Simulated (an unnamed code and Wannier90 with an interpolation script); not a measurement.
# Density of states of AlN: LDA and G₀W₀

AlN, cubic, space group F4̄3m (No. 216), with a = 4.368 Å. LDA levels and G₀W₀ quasiparticle levels, both computed with the unnamed code and interpolated to a dense mesh through Wannier functions; each level is drawn as a Gaussian (σ = 0.21 eV), and only the bands next to the gap are shown, the empty ones as far up as the interpolation can be trusted.

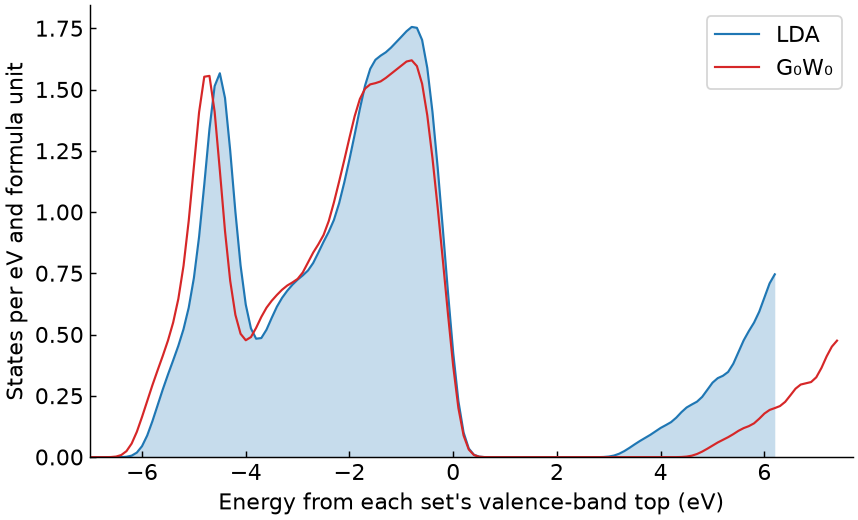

The quasiparticle correction widens the gap from 3.24 to 4.74 eV. The filled bands in the plot are 5.89 eV wide in LDA and 6.13 eV in G₀W₀. With larger bases and denser meshes the G₀W₀ gap would still shift a little. It also depends on the LDA levels that it starts from. This is not the usual form of AlN, which has the space group P6₃mc.

Wall times in the study that this comes from, which may hold more runs than are used here (LDA, AlN, 2 atoms, k-mesh 8×8×8), on shared hosts:

| program | run | cutoff | empty bands | screening cutoff | frequencies | hardware | wall time |
| --- | --- | --- | --- | --- | --- | --- | --- |
| unnamed code | G0W0 | 420 eV | 86 | 150 eV | contour deformation | 14 threads of Arm Neoverse V2 | 35 s |

Each time is that of one step. Some steps read the files of earlier runs, which need not all be listed here.
